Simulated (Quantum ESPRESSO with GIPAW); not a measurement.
# K₂CO₃: ¹³C shift tensor and powder pattern

K₂CO₃, hexagonal, space group P6₃/mmc (No. 194). GIPAW with PBEsol, as programmed for Quantum ESPRESSO, gave the shielding tensors, after the atoms had been relaxed in the given cell. Shifts (zero: tetramethylsilane) follow from the shieldings by a line fitted to 6 measured values of other solids, which scatter about it by 0.8 ppm. The plot shows what the C site would give in a powder that doesn't spin, from the shielding tensor alone; couplings to other nuclei are left out, and 0.94 ppm of broadening is added.

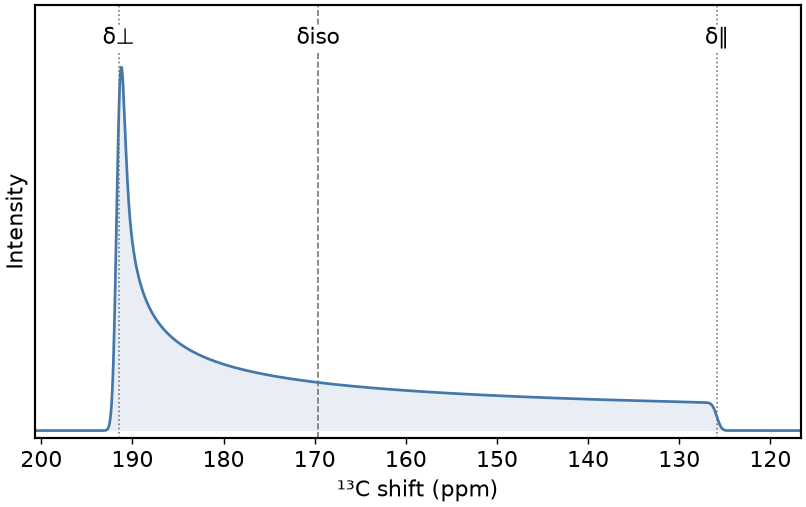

Each C atom has three O at 1.30 Å. Two of the three principal shifts coincide, so the pattern has one high edge at δ⊥ = 191.5 ppm, where the field lies across the unique axis, and runs out at δ∥ = 125.9 ppm, where it lies along it. Far more crystallites have the axis across the field than along it, which is why the edge at δ⊥ is the high one. The span is 65.6 ppm and the skew 1.00; the mean of the three, 169.6 ppm, is where the line stands under fast magic-angle spinning. The most shielded direction (δ₃₃) stands at right angles to the plane of the three O neighbours. The structure is taken as given: this run doesn't tell whether it is the form that the compound takes at room conditions.

Unless a measurement is named, the values are calculated.

Measured cost of this study's runs, whether or not they are used above (PBEsol, K2CO3, 12 atoms, k-mesh 5×5×4, cutoff 55 Ry), all on 4 MPI ranks of Arm Neoverse V1, shared host:

| program | run | wall time |
| --- | --- | --- |
| Quantum ESPRESSO's pw.x | SCF | 4.6 min |
| Quantum ESPRESSO's gipaw.x | NMR shieldings | 23 min |

Each time is that of one step. Some steps read the files of earlier runs, which need not all be listed here.

[This study's Quantum ESPRESSO runs used a patched development version (8.0dev).]
